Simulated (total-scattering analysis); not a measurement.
# Liquid Pd: g(r) and the number of neighbours

500 atoms of liquid Pd at 2410 K were simulated by classical molecular dynamics, EAM universal-3 functions (Foiles, Baskes and Daw, Phys. Rev. B 33, 7983 (1986)). The density is 10.34 g/cm³. All curves are averages over 5.2 ps.

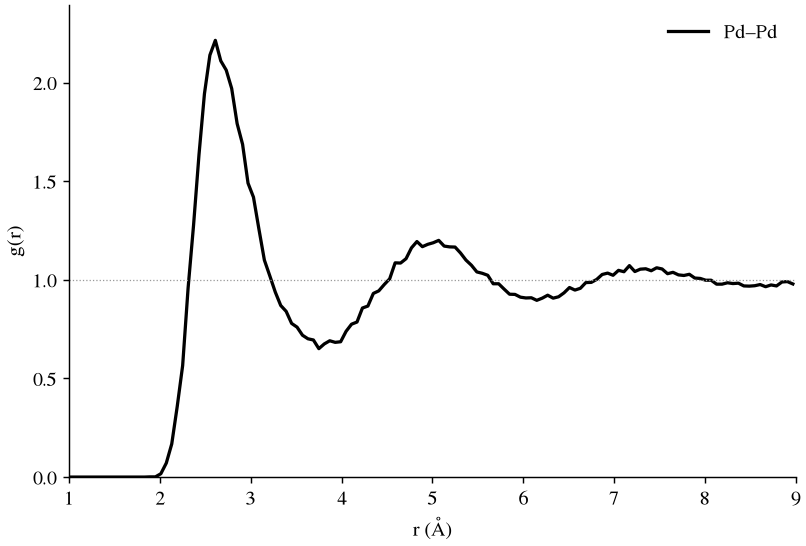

The Pd–Pd curve has its first peak at 2.59 Å and its first minimum at 3.78 Å. Counting up to there gives 12.67 Pd atoms around each Pd. g(r) doesn't fall to zero there (it stays at 0.68), so the count depends somewhat on where the shell is taken to end. At larger r the curves settle towards 1, since the order is only local.

Cost of the run (LAMMPS, dynamics of 29001 steps in all, Pd, 500 atoms): 9.5 s of wall time on 1 thread of AMD EPYC 9R45 (Zen 5), shared host.
